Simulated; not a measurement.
# C₂H₆SSi: one molecule under many settings

Aim: run C₂H₆SSi under a spread of inputs, and see what each costs and gives.

Program: an electronic-structure code, Gaussian basis. Level of theory: the settings change from run to run. These are calculated values, not measurements.

## 1. The relaxed structure

The structure was relaxed beforehand with PBE0-D4 in a triple-zeta def2 set.

SMILES `C1CS[SiH2]1`, 10 atoms, charge 0, spin multiplicity 1.

Atoms are counted from 1 here; the program's logs count them from 0.

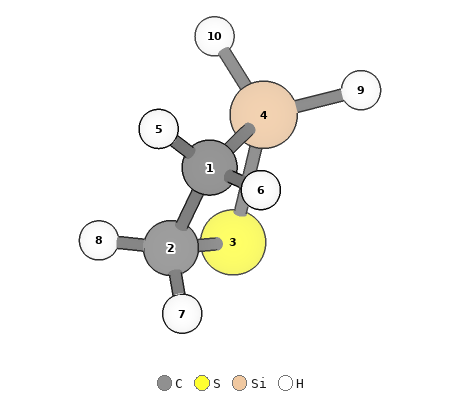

The structure; carbon grey, sulfur yellow, silicon light orange, hydrogen white; atoms are numbered from 1 in the order of the file.

## 2. MP2/x2c-TZVPPall

Options: charge +1, multiplicity 2, a point charge of 2.00 e beside it, relativity set to scalar.

The input, in.yaml:

```yaml
crystal:
  periodic: [false, false, false]
  atoms:
    - {symbol: C, position_ang: [-0.708806, 0.271305, -0.357525]}
    - {symbol: C, position_ang: [-0.102445, -1.142085, -0.473432]}
    - {symbol: S, position_ang: [1.169414, -1.170939, 0.875224]}
    - {symbol: Si, position_ang: [0.674939, 0.903137, 0.746107]}
    - {symbol: H, position_ang: [-0.872890, 0.762370, -1.317144]}
    - {symbol: H, position_ang: [-1.657027, 0.247663, 0.182869]}
    - {symbol: H, position_ang: [-0.819404, -1.948677, -0.319703]}
    - {symbol: H, position_ang: [0.396547, -1.296862, -1.429905]}
    - {symbol: H, position_ang: [0.304589, 1.571733, 2.022117]}
    - {symbol: H, position_ang: [1.698082, 1.751254, 0.074292]}
basis:
  gaussian: {orbitals: x2c-TZVPPall, point_charges: [{charge: 2.00, position_ang: [5.703, 0.972, 0.003]}]}
total_charge: 1
magnetization: {spin_polarized: true, initial_magnetization: 1}
hamiltonian: {xc: {name: HF}, pseudopotentials: {relativity: scalar}}
correlation: {method: mp2}
output: {forces: true}
```

Command:

```
dft run in.yaml --threads 2 --pin off --events-out ev --progress --plain --max-ram 4352MiB
```

The program printed, cut to the lines that bear on the results:

```text
Functional definition: HF
  name "HF"
  cite "Fock, Z. Phys. 61, 126 (1930) doi:10.1007/BF01340294"
  parent pbe
[...]
1339 factors; integrals over basis functions are off by at most 9.8e-4 eV
[...]
mean field -20870.94803919 eV, -766.9931936034 hartree, gradient 1.8e-6 eV, S^2 0.765750; 4 other end points of the search recorded, 0 dependent functions left out
12 core orbitals not correlated: weight in the atoms' cores, before any rotation towards them, 1.000 or more for the frozen orbitals, at most 0.000 for the correlated occupied ones
reference -20870.94803919 eV, -766.9931936034 hartree; 12, 11 occupied and 206, 207 virtual orbitals, 1339 factors
second order -16.15821373 eV of doubles, -0.00000000 eV of singles
[...]
Total energy: -20887.10625291 eV, -767.5869970054 hartree
Relativity: scalar
Atom 0 at    -0.708806     0.271305    -0.357525 Å, force     0.254827     0.163790     0.202388 eV/Å
Atom 1 at    -0.102445    -1.142085    -0.473432 Å, force    -0.500153     0.297969     0.074853 eV/Å
Atom 2 at     1.169414    -1.170939     0.875224 Å, force     0.048379    -1.837289    -0.304783 eV/Å
Atom 3 at     0.674939     0.903137     0.746107 Å, force    -1.950075     2.829967    -0.103862 eV/Å
Atom 4 at    -0.872890     0.762370    -1.317144 Å, force     0.068817    -0.100315     0.100541 eV/Å
Atom 5 at    -1.657027     0.247663     0.182869 Å, force     0.092346     0.023352     0.001880 eV/Å
Atom 6 at    -0.819404    -1.948677    -0.319703 Å, force     0.223509    -0.291442     0.119232 eV/Å
Atom 7 at     0.396547    -1.296862    -1.429905 Å, force     0.344387    -0.244924     0.036532 eV/Å
Atom 8 at     0.304589     1.571733     2.022117 Å, force     0.358265    -0.473185    -0.089892 eV/Å
Atom 9 at     1.698082     1.751254     0.074292 Å, force     0.380463    -0.584842     0.040036 eV/Å
Dipole moment:    -0.527844    -0.254429    -0.099026 e Å
```

Wall time 31 s (2 threads of Arm Neoverse V1, shared host); peak memory 0.93 GiB.

Largest force 3.438 eV/Å, ⟨S²⟩ 0.766.

## 3. revPBE0/def2-TZVPP

Set apart from the defaults: charge +1, multiplicity 2, coordinates scaled by 1.25, D4 dispersion, relativity set to scalar.

The input, in.yaml:

```yaml
crystal:
  periodic: [false, false, false]
  atoms:
    - {symbol: C, position_ang: [-0.886007, 0.339131, -0.446906]}
    - {symbol: C, position_ang: [-0.128057, -1.427606, -0.591790]}
    - {symbol: S, position_ang: [1.461767, -1.463674, 1.094030]}
    - {symbol: Si, position_ang: [0.843674, 1.128922, 0.932634]}
    - {symbol: H, position_ang: [-1.091113, 0.952962, -1.646430]}
    - {symbol: H, position_ang: [-2.071283, 0.309578, 0.228586]}
    - {symbol: H, position_ang: [-1.024255, -2.435847, -0.399629]}
    - {symbol: H, position_ang: [0.495684, -1.621077, -1.787381]}
    - {symbol: H, position_ang: [0.380736, 1.964666, 2.527646]}
    - {symbol: H, position_ang: [2.122602, 2.189067, 0.092865]}
basis:
  gaussian: {orbitals: def2-TZVPP}
total_charge: 1
magnetization: {spin_polarized: true, initial_magnetization: 1}
hamiltonian: {xc: {name: revPBE0}, dispersion: d4, pseudopotentials: {relativity: scalar}}
output: {forces: true}
```

Launched as before.

The program printed, cut to the lines that bear on the results:

```text
Functional definition: revPBE0
  name "revPBE0"
  cite "Zhang & Yang, Phys. Rev. Lett. 80, 890 (1998) doi:10.1103/PhysRevLett.80.890"
  cite "Adamo & Barone, J. Chem. Phys. 110, 6158 (1999) doi:10.1063/1.478522"
  cite "Perdew, Burke & Ernzerhof, Phys. Rev. Lett. 77, 3865 (1996) doi:10.1103/PhysRevLett.77.3865"
[...]
1320 factors; their error is unknown
[...]
mean field -20907.00259733 eV, -768.3181741765 hartree, gradient 2.8e-5 eV, S^2 0.765468; 2 other end points of the search recorded, 0 dependent functions left out
[...]
reference -20907.00264190 eV, -768.3181758145 hartree; 24, 23 occupied and 206, 207 virtual orbitals, 1320 factors
Total energy: -20907.52248348 eV, -768.3372796401 hartree
Relativity: scalar
Atom 0 at    -0.886007     0.339131    -0.446906 Å, force    -0.551492    -0.711784     0.272968 eV/Å
Atom 1 at    -0.128057    -1.427606    -0.591790 Å, force    -1.371399    -0.089883    -1.703162 eV/Å
Atom 2 at     1.461767    -1.463674     1.094030 Å, force    -2.393243     1.841702    -2.272624 eV/Å
Atom 3 at     0.843674     1.128922     0.932634 Å, force    -1.018506     1.000338    -0.839524 eV/Å
Atom 4 at    -1.091113     0.952962    -1.646430 Å, force     0.966967    -2.139694     3.902786 eV/Å
Atom 5 at    -2.071283     0.309578     0.228586 Å, force     3.995223    -0.064928    -2.131130 eV/Å
Atom 6 at    -1.024255    -2.435847    -0.399629 Å, force     3.151954     3.250189    -0.249272 eV/Å
Atom 7 at     0.495684    -1.621077    -1.787381 Å, force    -1.655315     0.652733     4.156635 eV/Å
Atom 8 at     0.380736     1.964666     2.527646 Å, force     0.800843    -1.688480    -2.497862 eV/Å
Atom 9 at     2.122602     2.189067     0.092865 Å, force    -1.925030    -2.050193     1.361182 eV/Å
Dipole moment:    -0.180942     0.102411    -0.191216 e Å
```

Run time: 15 s. Hardware: 2 threads of Arm Neoverse V1, shared host; peak memory 0.73 GiB.

Largest force 4.555 eV/Å, ⟨S²⟩ 0.765.

## 4. PBE0/def2-TZVPP

This run has charge -1, multiplicity 2, D3(BJ) with three-body dispersion.

The input, in.yaml:

```yaml
crystal:
  periodic: [false, false, false]
  atoms:
    - {symbol: C, position_ang: [-0.708806, 0.271305, -0.357525]}
    - {symbol: C, position_ang: [-0.102445, -1.142085, -0.473432]}
    - {symbol: S, position_ang: [1.169414, -1.170939, 0.875224]}
    - {symbol: Si, position_ang: [0.674939, 0.903137, 0.746107]}
    - {symbol: H, position_ang: [-0.872890, 0.762370, -1.317144]}
    - {symbol: H, position_ang: [-1.657027, 0.247663, 0.182869]}
    - {symbol: H, position_ang: [-0.819404, -1.948677, -0.319703]}
    - {symbol: H, position_ang: [0.396547, -1.296862, -1.429905]}
    - {symbol: H, position_ang: [0.304589, 1.571733, 2.022117]}
    - {symbol: H, position_ang: [1.698082, 1.751254, 0.074292]}
basis:
  gaussian: {orbitals: def2-TZVPP}
total_charge: -1
magnetization: {spin_polarized: true, initial_magnetization: 1}
hamiltonian: {xc: {name: PBE0}, dispersion: d3bjatm}
```

Same command.

The program printed:

```text
Functional definition: PBE0
  name "PBE0"
  cite "Adamo & Barone, J. Chem. Phys. 110, 6158 (1999) doi:10.1063/1.478522"
  cite "Perdew, Burke & Ernzerhof, Phys. Rev. Lett. 77, 3865 (1996) doi:10.1103/PhysRevLett.77.3865"
  parent pbe
  parameter a = 0.25
  parameter kappa = 0.804
  parameter beta = 0.06672455060314922
  exchange = (1 - a)*pbe_x(kappa = kappa, mu = beta*pi^2/3) + a*exact_x
  correlation = pbe_c(beta = beta)
1320 factors; their error is unknown
mean field evaluation 1: about -20872.4235 eV, gradient 2.5e1 eV
mean field evaluation 2: about -20870.0889 eV, gradient 3.2e1 eV
mean field evaluation 4: about -20875.4289 eV, gradient 1.5e0 eV
mean field evaluation 8: about -20875.4522 eV, gradient 1.8e-1 eV
mean field evaluation 16: about -20875.4749 eV, gradient 5.6e-3 eV
mean field evaluation 32: about -20875.2300 eV, gradient 3.2e0 eV
mean field -20875.47489584 eV, -767.1595525171 hartree, gradient 1.4e-5 eV, S^2 0.753061; 5 other end points of the search recorded, 0 dependent functions left out
reference -20875.47492967 eV, -767.1595537602 hartree; 25, 24 occupied and 205, 206 virtual orbitals, 1320 factors
Total energy: -20875.69401251 eV, -767.1676049063 hartree
```

Wall time 21 s (2 threads of Arm Neoverse V1, shared host); peak memory 0.78 GiB.

⟨S²⟩ 0.753.

## 5. r2SCAN50/6-31G

Options: charge -1, multiplicity 2, a point charge of 1.00 e beside it, the search for lower states set to full.

Changes to in.yaml since step 4:

```diff
@@ -14,5 +14,7 @@
 basis:
-  gaussian: {orbitals: def2-TZVPP}
+  gaussian: {orbitals: 6-31G, point_charges: [{charge: 1.00, position_ang: [5.862, -0.377, -0.737]}]}
 total_charge: -1
 magnetization: {spin_polarized: true, initial_magnetization: 1}
-hamiltonian: {xc: {name: PBE0}, dispersion: d3bjatm}
+hamiltonian: {xc: {name: r2SCAN50}}
+scf: {lower_state_search: full}
+output: {forces: true}
```

The command is unchanged.

The program printed, cut to the lines that bear on the results:

```text
Functional definition: r2SCAN50
  name "r2SCAN50"
  cite "Bursch, Neugebauer, Ehlert & Grimme, J. Chem. Phys. 156, 134105 (2022) doi:10.1063/5.0086040"
  cite "Furness, Kaplan, Ning, Perdew & Sun, J. Phys. Chem. Lett. 11, 8208 (2020) doi:10.1021/acs.jpclett.0c02405"
  cite "Furness, Kaplan, Ning, Perdew & Sun, J. Phys. Chem. Lett. 11, 9248 (2020) doi:10.1021/acs.jpclett.0c03077"
  parent r2scan
[...]
726 factors; integrals over basis functions are off by at most 1.7e-4 eV
[...]
mean field -20879.27541906 eV, -767.2992191692 hartree, gradient 3.9e-5 eV, S^2 0.754560; 5 other end points of the search recorded, 0 dependent functions left out
[...]
reference -20879.27542560 eV, -767.2992194096 hartree; 25, 24 occupied and 31, 32 virtual orbitals, 726 factors
Total energy: -20879.27542560 eV, -767.2992194096 hartree
Atom 0 at    -0.708806     0.271305    -0.357525 Å, force    -0.382356    -1.012973    -0.532986 eV/Å
Atom 1 at    -0.102445    -1.142085    -0.473432 Å, force    -1.101330    -1.134874    -1.188670 eV/Å
Atom 2 at     1.169414    -1.170939     0.875224 Å, force     1.145339    -3.659190     0.281721 eV/Å
Atom 3 at     0.674939     0.903137     0.746107 Å, force     0.560320     5.020252     1.361484 eV/Å
Atom 4 at    -0.872890     0.762370    -1.317144 Å, force     0.168514    -0.021696     0.310581 eV/Å
Atom 5 at    -1.657027     0.247663     0.182869 Å, force     0.218587     0.080453    -0.051833 eV/Å
Atom 6 at    -0.819404    -1.948677    -0.319703 Å, force     0.171562     0.140003    -0.134867 eV/Å
Atom 7 at     0.396547    -1.296862    -1.429905 Å, force    -0.197786     0.023193     0.102072 eV/Å
Atom 8 at     0.304589     1.571733     2.022117 Å, force    -0.166510     0.187586     0.057027 eV/Å
Atom 9 at     1.698082     1.751254     0.074292 Å, force     0.094879     0.353327    -0.393756 eV/Å
Dipole moment:    -0.776751    -0.422875    -0.536854 e Å
```

Wall time 9.5 s (2 threads of Arm Neoverse V1, shared host).

Largest force 5.232 eV/Å, ⟨S²⟩ 0.755.

(Continued in part 2 of 2.)
